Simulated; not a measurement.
# Infrared spectrum of RbBr from first principles

RbBr (space group Pm3̄m, No. 221), with a = 3.968 Å. Zone-centre modes computed with LDA by linear response on a 4 × 4 × 4 mesh of wavevectors (a plane-wave cutoff of 420 eV and 8 × 8 × 8 k-points), at the computed lattice constants. Each line is drawn with a width of 4 cm⁻¹, chosen for the plot; the lines are those of transverse modes, and the longitudinal ones of polar modes lie higher.

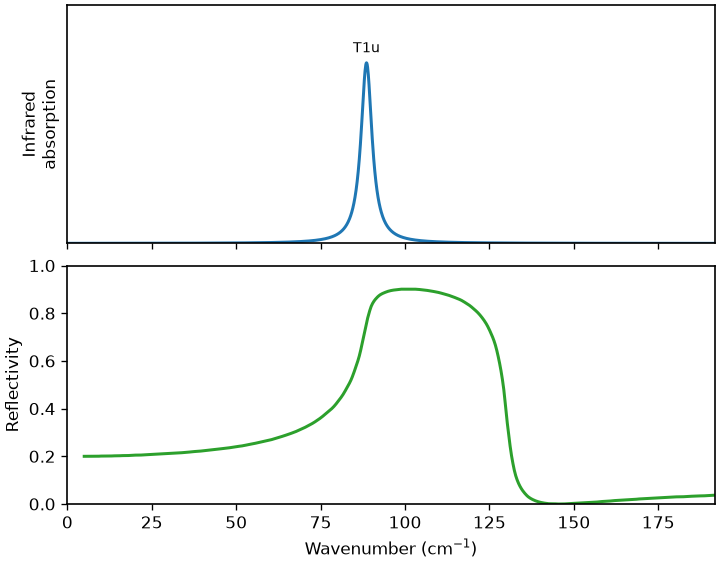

With two atoms in the primitive cell there are 3 optical modes. The two transverse ones lie at 88.6 cm⁻¹; the longitudinal one is lifted by its electric field. The vibrations raise the dielectric constant from 3.17 (electrons alone) to 6.83. By the Lyddane–Sachs–Teller relation the longitudinal partner of the single infrared mode then lies at 130 cm⁻¹. More than 80 % of the light is reflected from about 90 to 120 cm⁻¹: the reststrahlen band. The reflectivity treats each mode as an oscillator whose damping is assumed to be 2 % of its frequency.

RbBr normally takes another structure (Fm3̄m).

Measured cost: 3 min on 2 threads of Arm Neoverse V2, shared host (DFPT phonons, LDA, RbBr, 2 atoms, k-mesh 8×8×8, cutoff 420 eV, q-mesh 4×4×4).
